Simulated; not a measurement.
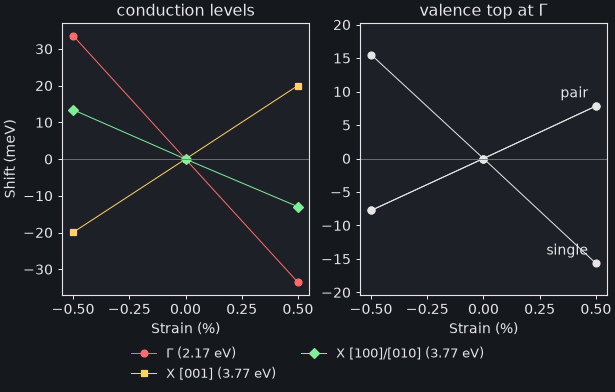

Shifts of the lowest conduction level at the points named, against the centre of the valence top at Γ (unstrained energies in the legend), and the splitting of that top about its centre. Directions are on the cubic axes.

System: zincblende GaN, space group F-43m (No. 216), 2 atoms in the primitive cell, in a cell relaxed beforehand; cubic a = 4.498 Å. Here the cell is stretched along z by ±0.5 %, with x and y held, and the atoms are carried along without relaxing. r2SCAN, built-in PAW set, no spin polarisation, no spin-orbit coupling, 10×10×10 k mesh, 500 eV cutoff.

Q: How fast does each conduction level move?

A: For each 1 % of strain: −67 meV at Γ, +40 meV at X [001] and −26 meV at X [100]/[010].

Q: What shear deformation potential follows for the X levels?

A: For the X levels E[001] − E[100] = Ξu (εzz − εxx), and the splitting is +66 meV for 1 %, so Ξu = 6.6 eV.

Q: How does the valence top split?

A: The threefold valence top splits at 47 meV for each 1 % of strain; under tension the single level lies below the pair. With E(single) − E(pair) = 3b (εzz − εxx), b = −1.56 eV.

The PAW data sets were made with another functional. LDA, GGA and most meta-GGA functionals understate gaps. The usual form of GaN is wurtzite. Spin-orbit coupling, left out here, splits this threefold top even without strain.

Run times: 3 timed runs behind this (inputs of 2 atoms) needed 4.9 to 10 s of wall time each, on one thread of Arm Neoverse V1. Launch command: `dft run input.yaml --threads 1 --pin off --max-ram 3072MiB --backend cpu --events-out ev --progress --plain --runs-dir out`. The hosts were shared, and the program was a development build.
